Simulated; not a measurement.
## Charge state +2 of C_i (10-fold void) in C (Fd-3m)

One charge state (+2) of a self-interstitial in C (Fd-3m), run in a cell of 128 host atoms with 1 C put in.

Method: plane-wave PAW DFT, PBEsol; relaxation and single points of a defect supercell at fixed charge in a uniform background.

## (1) Starting point

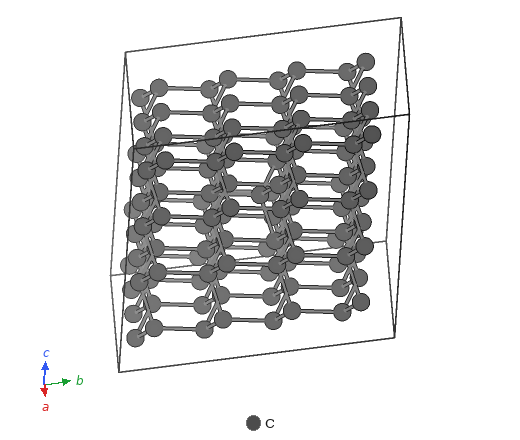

The starting structure, seen slightly off an axis (carbon dark grey).

The cell holds 129 atoms: 129 C. Its edges and angles: a = 10.052 Å, b = 10.052 Å, c = 10.052 Å, α = 60.0°, β = 60.0°, γ = 60.0°. It derives from C (space group Fd-3m). Nearest the centre at fractional (0.188, 0.688, 0.688): C129 at 0.00 Å, C63 at 1.54 Å, C31 at 1.54 Å, C61 at 1.54 Å, C55 at 1.54 Å, C56 at 1.78 Å, C62 at 1.78 Å, C32 at 1.78 Å. The cell carries charge +2.

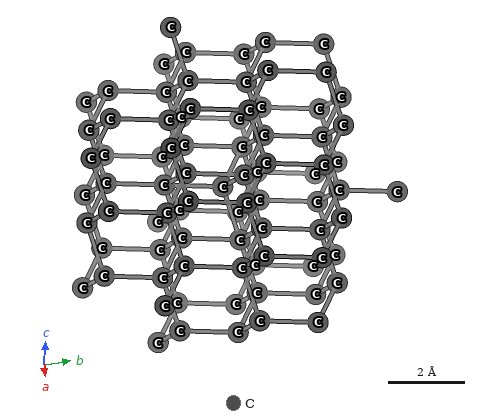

The atoms within 5 Å of the centre.

Known beforehand: the electronic dielectric constant, 5.87, and the static one, 5.87, from a response run on this crystal (DFPT, PBEsol) at that run's own cell.

The cell's shortest repeat is 10.1 Å.

The run is spin-polarised, with the moment locked to 2 μB.

## (2) Geometry, PBEsol

Each atom starts 0.05 Å or so off its site in a random direction: a symmetric start keeps its symmetry, and would miss off-centre moves and Jahn–Teller distortions. Forces are taken at one point at (¼, ¼, ¼). The cell holds 2 electrons fewer than the neutral one, with a uniform background that keeps it neutral on the whole. The moment is locked at 2 μB to get this spin state; other moments, where tried, are runs of their own.

File qp2_M2.relax/input.yaml:

```yaml
crystal:
  lattice:
    - [0.0, 7.107606, 7.107606]
    - [7.107606, 0.0, 7.107606]
    - [7.107606, 7.107606, 0.0]
  atoms:
    - { symbol: C, position: [0.0, 0.0, 0.0] }
    - { symbol: C, position: [0.0625, 0.0625, 0.0625] }
[... 2 atom lines left out ...]
    - { symbol: C, position: [0.0, 0.0, 0.5] }
    - { symbol: C, position: [0.0625, 0.0625, 0.5625] }
    - { symbol: C, position: [0.0, 0.0, 0.75] }
[... 9 atom lines left out ...]
    - { symbol: C, position: [0.0, 0.5, 0.0] }
    - { symbol: C, position: [0.0625, 0.5625, 0.0625] }
[... 3 atom lines left out ...]
    - { symbol: C, position: [0.0625, 0.5625, 0.5625] }
    - { symbol: C, position: [0.0, 0.5, 0.75] }
    - { symbol: C, position: [0.0625, 0.5625, 0.8125] }
    - { symbol: C, position: [0.0, 0.75, 0.0] }
[... 3 atom lines left out ...]
    - { symbol: C, position: [0.0, 0.75, 0.5] }
    - { symbol: C, position: [0.0625, 0.8125, 0.5625] }
    - { symbol: C, position: [0.0, 0.75, 0.75] }
    - { symbol: C, position: [0.0625, 0.8125, 0.8125] }
[... 2 atom lines left out ...]
    - { symbol: C, position: [0.25, 0.0, 0.25] }
[... 1 atom line left out ...]
    - { symbol: C, position: [0.25, 0.0, 0.5] }
[... 1 atom line left out ...]
    - { symbol: C, position: [0.25, 0.0, 0.75] }
[... 1 atom line left out ...]
    - { symbol: C, position: [0.25, 0.25, 0.0] }
[... 5 atom lines left out ...]
    - { symbol: C, position: [0.25, 0.25, 0.75] }
    - { symbol: C, position: [0.3125, 0.3125, 0.8125] }
    - { symbol: C, position: [0.25, 0.5, 0.0] }
    - { symbol: C, position: [0.3125, 0.5625, 0.0625] }
[... 2 atom lines left out ...]
    - { symbol: C, position: [0.25, 0.5, 0.5] }
    - { symbol: C, position: [0.3125, 0.5625, 0.5625] }
    - { symbol: C, position: [0.25, 0.5, 0.75] }
    - { symbol: C, position: [0.3125, 0.5625, 0.8125] }
    - { symbol: C, position: [0.25, 0.75, 0.0] }
[... 1 atom line left out ...]
    - { symbol: C, position: [0.25, 0.75, 0.25] }
    - { symbol: C, position: [0.3125, 0.8125, 0.3125] }
    - { symbol: C, position: [0.25, 0.75, 0.5] }
    - { symbol: C, position: [0.3125, 0.8125, 0.5625] }
    - { symbol: C, position: [0.25, 0.75, 0.75] }
    - { symbol: C, position: [0.3125, 0.8125, 0.8125] }
[... 14 atom lines left out ...]
    - { symbol: C, position: [0.5, 0.25, 0.75] }
[... 5 atom lines left out ...]
    - { symbol: C, position: [0.5, 0.5, 0.5] }
    - { symbol: C, position: [0.5625, 0.5625, 0.5625] }
    - { symbol: C, position: [0.5, 0.5, 0.75] }
[... 3 atom lines left out ...]
    - { symbol: C, position: [0.5, 0.75, 0.25] }
[... 1 atom line left out ...]
    - { symbol: C, position: [0.5, 0.75, 0.5] }
[... 1 atom line left out ...]
    - { symbol: C, position: [0.5, 0.75, 0.75] }
[... 7 atom lines left out ...]
    - { symbol: C, position: [0.75, 0.0, 0.75] }
[... 10 atom lines left out ...]
    - { symbol: C, position: [0.8125, 0.5625, 0.0625] }
[... 6 atom lines left out ...]
    - { symbol: C, position: [0.75, 0.75, 0.0] }
[... 5 atom lines left out ...]
    - { symbol: C, position: [0.75, 0.75, 0.75] }
    - { symbol: C, position: [0.8125, 0.8125, 0.8125] }
    - { symbol: C, position: [0.1875, 0.6875, 0.6875] }
  host:
    repeats: [4, 4, 4]
    atoms:
      - { symbol: C, position: [0.0, 0.0, 0.0] }
      - { symbol: C, position: [0.25, 0.25, 0.25] }
total_charge: 2
basis:
  ecutwfc: 420
  xc_grid: 2
hamiltonian:
  xc: pbesol
kpoints:
  mp_grid: { grid: [1, 1, 1], shift: [0.25, 0.25, 0.25] }
magnetization:
  spin_polarized: true
  initial_magnetization: 2
  spin_locking: { lock_magnetization: hard }
scf:
  occupations: { method: fixed }
  max_iter: 80
output:
  forces: true
  charged_corrections:
    epsilon: 5.87
    static_epsilon: 5.87
    defect_position: [0.1875, 0.6875, 0.6875]
relax:
  f_tol: 0.02
  max_steps: 80
  random_displacement: { amplitude: 0.05, seed: 6625 }
checkpoint:
  write: "../qp2_M2.relax.run"
  compress: false
  write_wavefunctions: true
  write_every: 100000
```

Command:

```bash
$ dft run input.yaml --threads 8 --pin off --max-ram 22609MiB --backend cpu --events-out ev --progress --plain --runs-dir out
```

Numbers of over 12 decimals in the logs are rounded to 6 here.

The log of the run:

```text
[... repeated set-up lines and file paths are left out, and long positions are rounded to six places ...]
Engine: dft, aarch64-unknown-linux-gnu
Pseudopotentials: kind: paw
Pseudopotential: C, paw, valence charge 4, recommended cutoff 420 eV (normal), C.paw
Functional definition: PBEsol
  exchange = pbesol_x
  correlation = pbesol_c
Crystal: 129 atoms, lattice volume = 718.125 Å³
Basis set: ecut = 420 eV, 14163 PW (Γ), exchange–correlation on 144×144×144 points (8 copies of the dense FFT grid, shifted against one another)
Bands: 387, of which v1, the nominal top of the filled ones, is band 257 counted from 1 (256 counted from 0)
Symmetry: 1 space group operations
k-points: 1
Non-local potential: C, projectors of the file, l = 0: 2, l = 1: 2, l = 2: 1
PAW form: soft (Blöchl's): semilocal exchange-correlation on the pseudo side does not see the compensation charge
PAW frozen core: C, regenerated for the run's functional, and the local potential with it (the file was generated under x = pbe(κ = 0.804, μ = 0.219515), c = pbe(β = 0.066725))
PAW one-centre angular grid: C, 110 points (default); XC on 64 Gauss nodes
Initial density: superposition of atomic densities (chi_scale 0.1, normalization cell)
Starting moments: Σ|m| = 2 μB on 129 of 129 sites
Initial wavefunctions: pseudopotential atomic-orbital guess
Functional: x = pbesol(κ = 0.804, μ = 0.123457), c = pbesol(β = 0.046)
SCF iter   1: F=—  HF=-31851.991417 eV  |F-HF|=—  |Δ(HF+E_count)|=         —  Δρ=7.21e-2 (↑7.15e-2 ↓7.21e-2)  dr2=1.07e2  dr2_m=4.28e-1  M=2.000 μB ∫|m|=2.002 μB  β_m=0.30  ethr=3.10e-3  ⟨swp⟩=5.0  Hψ=2616  notcnv=0  defer=254
preconditioner: auto → Resta (q_TF=auto, 2.580 Å⁻¹)  ε∞=4.3  [insulator: Δε(μ)=0.148 eV  Ē_g=17.216 eV  n_scr=180 (ndim 8)  ℏωp=31.4 eV  f_vac=0.000  ε∞_Penn≈4.3]
spin=Collinear: Resta preconditioning applied to the charge; magnetization (m = ρ↑ − ρ↓) channel mixes plain (no charge-response kernel on spin).
SCF iter   2: F=—  HF=-31835.512315 eV  |F-HF|=—  |Δ(HF+E_count)|=    1.65e1  Δρ=5.21e-2 (↑5.20e-2 ↓5.21e-2)  dr2=5.60e1  dr2_m=2.75e-1  M=2.000 μB ∫|m|=2.005 μB  β_m=0.65  ethr=3.10e-3  ⟨swp⟩=3.0  Hψ=1309  notcnv=0  defer=254
SCF iter   3: F=—  HF=-31815.957719 eV  |F-HF|=—  |Δ(HF+E_count)|=    1.96e1  Δρ=4.28e-3 (↑4.28e-3 ↓4.19e-3)  dr2=3.32e-1  dr2_m=2.29e-3  M=2.000 μB ∫|m|=2.063 μB  β_m=0.67  ethr=3.10e-3  ⟨swp⟩=2.0  Hψ=1180  notcnv=0  defer=254
SCF iter   4: F=—  HF=-31816.058276 eV  |F-HF|=—  |Δ(HF+E_count)|=   1.01e-1  Δρ=2.04e-3 (↑2.04e-3 ↓1.90e-3)  dr2=4.75e-2  dr2_m=1.06e-3  M=2.000 μB ∫|m|=2.072 μB  β_m=0.83  ethr=6.46e-5  ⟨swp⟩=3.0  Hψ=1313  notcnv=0  defer=256
SCF iter   5: F=—  HF=-31816.102920 eV  |F-HF|=—  |Δ(HF+E_count)|=   4.46e-2  Δρ=3.63e-4 (↑3.63e-4 ↓3.03e-4)  dr2=2.75e-3  dr2_m=5.77e-5  M=2.000 μB ∫|m|=2.076 μB  β_m=0.80  ethr=9.23e-6  ⟨swp⟩=3.0  Hψ=945  notcnv=0  defer=256
SCF iter   6: F=—  HF=-31816.102767 eV  |F-HF|=—  |Δ(HF+E_count)|=   1.52e-4  Δρ=1.23e-4 (↑1.23e-4 ↓6.26e-5)  dr2=1.84e-4  dr2_m=1.84e-5  M=2.000 μB ∫|m|=2.077 μB  β_m=0.76  ethr=5.35e-7  ⟨swp⟩=2.0  Hψ=1253  notcnv=0  defer=256
SCF iter   7: F=—  HF=-31816.102800 eV  |F-HF|=—  |Δ(HF+E_count)|=   3.26e-5  Δρ=3.16e-5 (↑3.16e-5 ↓2.14e-5)  dr2=5.51e-6  dr2_m=1.32e-6  M=2.000 μB ∫|m|=2.077 μB  β_m=0.88  ethr=1.95e-9  ⟨swp⟩=2.0  Hψ=2274  notcnv=0
SCF iter   8: F=—  HF=-31816.102809 eV  |F-HF|=—  |Δ(HF+E_count)|=   8.61e-6  Δρ=1.46e-5 (↑1.46e-5 ↓4.62e-6)  dr2=1.49e-6  dr2_m=3.46e-7  M=2.000 μB ∫|m|=2.077 μB  β_m=0.86  ethr=1.07e-9  ⟨swp⟩=3.0  Hψ=1734  notcnv=0
SCF iter   9: F=-31816.102809 eV  HF=-31816.102809 eV  |F-HF|=2.47e-8  |Δ(HF+E_count)|=   2.05e-9  Δρ=4.99e-6 (↑4.99e-6 ↓1.35e-6)  dr2=1.01e-7  dr2_m=4.81e-8  M=2.000 μB ∫|m|=2.078 μB  ethr=2.90e-10  ⟨swp⟩=2.5  Hψ=1298  notcnv=0
SCF 1 converged in 9 iterations: F = -31816.102809 eV  dr2 = 1.01e-7
  greatest PAW one-centre occupation: 0.861 electrons in one spin orbital (limit 2), on the C atom at site 128 (counted from 0), in its partial waves of l = 0
relax step   1: F+E_penalty+E_count = -31816.10280860 eV  Δ(F+E_penalty+E_count) = +0.000e0 eV  max|allowed force component| = 6.694e0 eV/Å  Δτ_max = 0.0000 Å  (9 SCF iters, dr2 threshold 1.00e-5 eV, accepted)
[... the SCF cycles and remarks between the steps are left out from here to the last step ...]
relax step   2: F+E_penalty+E_count = -31823.73753873 eV  Δ(F+E_penalty+E_count) = -7.635e0 eV  max|allowed force component| = 4.189e0 eV/Å  Δτ_max = 0.1000 Å  (6 SCF iters, dr2 threshold 1.00e-4 eV, accepted)
relax step   3: F+E_penalty+E_count = -31826.16070416 eV  Δ(F+E_penalty+E_count) = -2.423e0 eV  max|allowed force component| = 2.884e0 eV/Å  Δτ_max = 0.2000 Å  (6 SCF iters, dr2 threshold 1.00e-4 eV, accepted)
relax step   4: F+E_penalty+E_count = -31826.94774576 eV  Δ(F+E_penalty+E_count) = -7.870e-1 eV  max|allowed force component| = 3.148e0 eV/Å  Δτ_max = 0.2000 Å  (6 SCF iters, dr2 threshold 1.00e-4 eV, accepted)
relax step   5: F+E_penalty+E_count = -31828.04927076 eV  Δ(F+E_penalty+E_count) = -1.102e0 eV  max|allowed force component| = 4.319e0 eV/Å  Δτ_max = 0.1903 Å  (8 SCF iters, dr2 threshold 1.00e-4 eV, accepted)
relax step   6: F+E_penalty+E_count = -31829.53373866 eV  Δ(F+E_penalty+E_count) = -1.484e0 eV  max|allowed force component| = 5.302e0 eV/Å  Δτ_max = 0.1932 Å  (8 SCF iters, dr2 threshold 1.00e-4 eV, accepted)
relax step   7: F+E_penalty+E_count = -31831.35856025 eV  Δ(F+E_penalty+E_count) = -1.825e0 eV  max|allowed force component| = 2.595e0 eV/Å  Δτ_max = 0.2000 Å  (7 SCF iters, dr2 threshold 1.00e-4 eV, accepted)
relax step   8: F+E_penalty+E_count = -31831.75985997 eV  Δ(F+E_penalty+E_count) = -4.013e-1 eV  max|allowed force component| = 4.970e0 eV/Å  Δτ_max = 0.1547 Å  (7 SCF iters, dr2 threshold 1.00e-4 eV, accepted)
relax step   9: F+E_penalty+E_count = -31832.61099709 eV  Δ(F+E_penalty+E_count) = -8.511e-1 eV  max|allowed force component| = 1.062e0 eV/Å  Δτ_max = 0.1336 Å  (8 SCF iters, dr2 threshold 1.00e-4 eV, accepted)
relax step  10: F+E_penalty+E_count = -31832.56896966 eV  Δ(F+E_penalty+E_count) = +4.203e-2 eV  max|allowed force component| = 1.537e0 eV/Å  Δτ_max = 0.0567 Å  (6 SCF iters, dr2 threshold 7.04e-5 eV, rejected (line search))
relax step  11: F+E_penalty+E_count = -31832.65889925 eV  Δ(F+E_penalty+E_count) = -4.790e-2 eV  max|allowed force component| = 1.902e-1 eV/Å  Δτ_max = 0.0284 Å  (8 SCF iters, accepted)
relax step  12: F+E_penalty+E_count = -31832.66212077 eV  Δ(F+E_penalty+E_count) = -3.222e-3 eV  max|allowed force component| = 4.459e-2 eV/Å  Δτ_max = 0.0079 Å  (6 SCF iters, dr2 threshold 2.26e-6 eV, accepted)
relax step  13: F+E_penalty+E_count = -31832.66267715 eV  Δ(F+E_penalty+E_count) = -5.564e-4 eV  max|allowed force component| = 2.293e-2 eV/Å  Δτ_max = 0.0014 Å  (6 SCF iters, accepted)
SCF iter   1: F=—  HF=-31832.663610 eV  |F-HF|=—  |Δ(HF+E_count)|=         —  Δρ=7.86e-5 (↑4.75e-5 ↓7.86e-5)  dr2=5.39e-5  dr2_m=5.37e-6  M=2.000 μB ∫|m|=2.075 μB  β_m=0.30  ethr=7.08e-8  ⟨swp⟩=4.5  Hψ=1458  notcnv=0  defer=250
SCF iter   2: F=—  HF=-31832.662821 eV  |F-HF|=—  |Δ(HF+E_count)|=   7.89e-4  Δρ=5.57e-5 (↑3.15e-5 ↓5.57e-5)  dr2=2.45e-5  dr2_m=2.67e-6  M=2.000 μB ∫|m|=2.075 μB  β_m=0.61  ethr=1.05e-8  ⟨swp⟩=1.0  Hψ=790  notcnv=0  defer=247
SCF iter   3: F=—  HF=-31832.662815 eV  |F-HF|=—  |Δ(HF+E_count)|=   6.31e-6  Δρ=1.76e-5 (↑1.76e-5 ↓6.26e-6)  dr2=3.35e-6  dr2_m=4.48e-7  M=2.000 μB ∫|m|=2.075 μB  β_m=0.52  ethr=4.76e-9  ⟨swp⟩=2.0  Hψ=1039  notcnv=0  defer=247
iter 4 did not close the SCF: its close was put off for a magnetic moment that had not settled (scf_convergence_deferred on its scf_iter line)
SCF iter   4: F=-31832.662814 eV  HF=-31832.662814 eV  |F-HF|=1.37e-8  |Δ(HF+E_count)|=   3.46e-7  Δρ=2.44e-6 (↑1.33e-6 ↓2.44e-6)  dr2=5.05e-8  dr2_m=8.80e-9  M=2.000 μB ∫|m|=2.075 μB  β_m=0.56  ethr=1.95e-11  ⟨swp⟩=3.0  Hψ=2320  notcnv=0
iter 5 did not close the SCF: its close was put off for a magnetic moment that had not settled (scf_convergence_deferred on its scf_iter line)
SCF iter   5: F=-31832.662814 eV  HF=-31832.662814 eV  |F-HF|=1.53e-10  |Δ(HF+E_count)|=   7.68e-9  Δρ=1.03e-6 (↑1.03e-6 ↓8.99e-7)  dr2=8.00e-9  dr2_m=3.18e-9  M=2.000 μB ∫|m|=2.075 μB  β_m=0.74  ethr=9.83e-12  ⟨swp⟩=1.0  Hψ=1795  notcnv=0
SCF iter   6: F=-31832.662814 eV  HF=-31832.662814 eV  |F-HF|=8.08e-10  |Δ(HF+E_count)|=   3.11e-9  Δρ=5.51e-7 (↑5.51e-7 ↓1.57e-7)  dr2=1.84e-9  dr2_m=6.73e-10  M=2.000 μB ∫|m|=2.075 μB  ethr=1.56e-12  ⟨swp⟩=1.0  Hψ=1824  notcnv=0
SCF 14 converged in 6 iterations: F = -31832.662814 eV  dr2 = 1.84e-9
relax step  14: F+E_penalty+E_count = -31832.66281441 eV  Δ(F+E_penalty+E_count) = -1.373e-4 eV  max|allowed force component| = 1.317e-2 eV/Å  Δτ_max = 0.0008 Å  (6 SCF iters, accepted)
NSCF: frozen V_eff on 1 k-points
the band table was solved once a step of the walk had ended and its energy, with any forces and stress, was formed, with the checks that follow a solve (3626 applications of the Hamiltonian). They found nothing against the state; [...]
SCF converged after 6 iterations
Stability checked in part: among states of this total moment the steps that led to this state did not find it unstable. No probe was made; neither looks for a lower state of another moment (fixed_total_moment; see scf.lower_state_search)
Magnetization: 2.0000 μB (258.0000 up, 256.0000 down)
Absolute magnetization: 2.0740 μB (∫|ρ↑−ρ↓|, with the PAW one-centre terms)
Spin contamination: 0.0072 ħ² per cell (⟨S²⟩ above its minimum at these occupations)
Per-site moments (μB) at R_I (Å): [(0.00502887, 0.632463), (0.00582845, 0.632713), (0.00617349, 0.633026), [... 126 left out ...]
Free energy (F): -31832.662814 eV
Harris-Foulkes:  -31832.662814 eV  (|F-HF|=8.08e-10)
Internal energy: -31832.662814 eV  (E = F + TS)
E sigma→0 (E₀):  -31832.662814 eV
Fermi energy:    13.762384 (↑ 14.027301, ↓ 13.296862) eV
--- Per-component energies (eV) ---
  E_band       = 2306.998300
  E_kinetic    = 11913.061436
  E_local      = -7818.452643  (includes V_loc(G=0)·N_el)
  E_nonlocal   = 3453.059555
  E_hartree    = 1702.066280
  E_xc         = -6233.857216
  E_vxc        = -7761.986508  (∫ρ·V_xc dr)
  E_paw        = -12304.306054  (= ΣΔE_a)
  E_vpaw       = -882.817230  (= ΣTr[D̂ρ^β])
  E_aug_tail   = 0.001117  (compensation charges beyond the density's cutoff)
  E_ewald      = -22546.957254
  E_core_change = 2.721965  (= ΣΔE_core)
  E_smearing   = -0.000000  (= −TS)
  E_closure    = 0.000000  (closes the sum)
  E_deformation_potential = 43.944979  (in the stress; not in F)
  Σ components = -31832.662814   (vs F -31832.662814, Δ=0.00e0)
--- Forces (eV/Å), atoms counted from 1 ---
  atom   1  C     -0.00149947    -0.00105390     0.00431852
  atom   2  C      0.00280654     0.00115520    -0.00410738
  [... 21 atoms left out ...]
  atom  24  C     -0.00438938     0.00250082    -0.00105155
  [... 5 atoms left out ...]
  atom  30  C      0.00173620     0.00033848    -0.00380109
  atom  31  C     -0.00270609     0.00236175     0.00384099
  atom  32  C      0.00355762     0.00193962    -0.00267493
  [... 22 atoms left out ...]
  atom  55  C      0.00348036     0.00256457     0.00049976
  atom  56  C     -0.01255652    -0.00327471    -0.01316636
  [... 4 atoms left out ...]
  atom  61  C     -0.00173391    -0.00281086     0.00221495
  atom  62  C      0.00137300     0.00049175    -0.00247237
  atom  63  C     -0.00131820    -0.00333018    -0.00114856
  [... 65 atoms left out ...]
  atom 129  C      0.00607720    -0.00097835     0.00545636
  max |Σ_I F_I| component: 3.32e-5 eV/Å
--- Charged-cell corrections in eV (Makov–Payne, q = +2.000 e, ε = 5.870) ---
  F (periodic)     = -31832.662814  (uncorrected; the corrections below are reported, never added to it)
  E_corr1          = +1.582401  (monopole, q²α_M/2εL)
  F Makov-Payne    = -31831.080413  (F + E_corr1; no measured alignment; for a localised charge, not one spread in a band: unchecked)
  no potential alignment in this run, which stands beside a crystal: run the host's input off dft write-host-input, and read the two finished runs by dft place-levels (neither reads a slab, a wire or a sheet, whose cell leaves a vacuum)
--- Band table (eV) ---
  k-point 0 ↑: bands = ["-8.2429", "-7.4023", "-6.9214", "-6.6862", [... 379 left out ...] "24.5190", "24.5545", "24.5628", "24.6127"]
  k-point 0 ↓: bands = ["-8.1548", "-7.3148", "-6.8510", "-6.6531", [... 379 left out ...] "24.5434", "24.5783", "24.5903", "24.6290"]
--- Relaxed structure (14 steps of the walk, 13 accepted, 0 SCFs on fresh bases) ---
  F+E_penalty+E_count = -31832.66281441 eV   max|allowed force component| = 1.317e-2 eV/Å
  atoms:
    - { symbol: C, position: [-0.000481, 0.000555, -0.001460] }
    - { symbol: C, position: [0.061751, 0.062958, 0.061081] }
    [... 21 atoms left out ...]
    - { symbol: C, position: [0.049351, 0.566464, 0.809803] }
    [... 5 atoms left out ...]
    - { symbol: C, position: [0.058739, 0.815967, 0.559080] }
    - { symbol: C, position: [-0.007572, 0.755383, 0.746890] }
    - { symbol: C, position: [0.053616, 0.821457, 0.807921] }
    [... 22 atoms left out ...]
    - { symbol: C, position: [0.230362, 0.507561, 0.740193] }
    - { symbol: C, position: [0.356405, 0.518419, 0.857083] }
    [... 4 atoms left out ...]
    - { symbol: C, position: [0.246308, 0.755924, 0.493042] }
    - { symbol: C, position: [0.309358, 0.824335, 0.549673] }
    - { symbol: C, position: [0.238657, 0.773251, 0.730940] }
    [... 65 atoms left out ...]
    - { symbol: C, position: [0.265783, 0.609585, 0.766607] }
```

It took 4.4 min on 8 threads of Arm Neoverse V2, shared host; peak memory 3.4 GiB.

[end of part 1 of 2]

[Logs are printed without paths, hosts, clocks, repeated set-up lines and the standing remarks that a program may print on its own settings, such as how far it seeks lower states.]

[Hosts, paths, dates, database ids (printed as entryN), source tags and the programs' standing remarks are cut or masked in the printed files.]

[A defect's name tells the site on which it was built; relaxed atoms can leave that site.]

[For some hosts the program warned that the k-mesh of the response run may be too coarse for force constants and the static dielectric constant; such warnings are not shown here.]
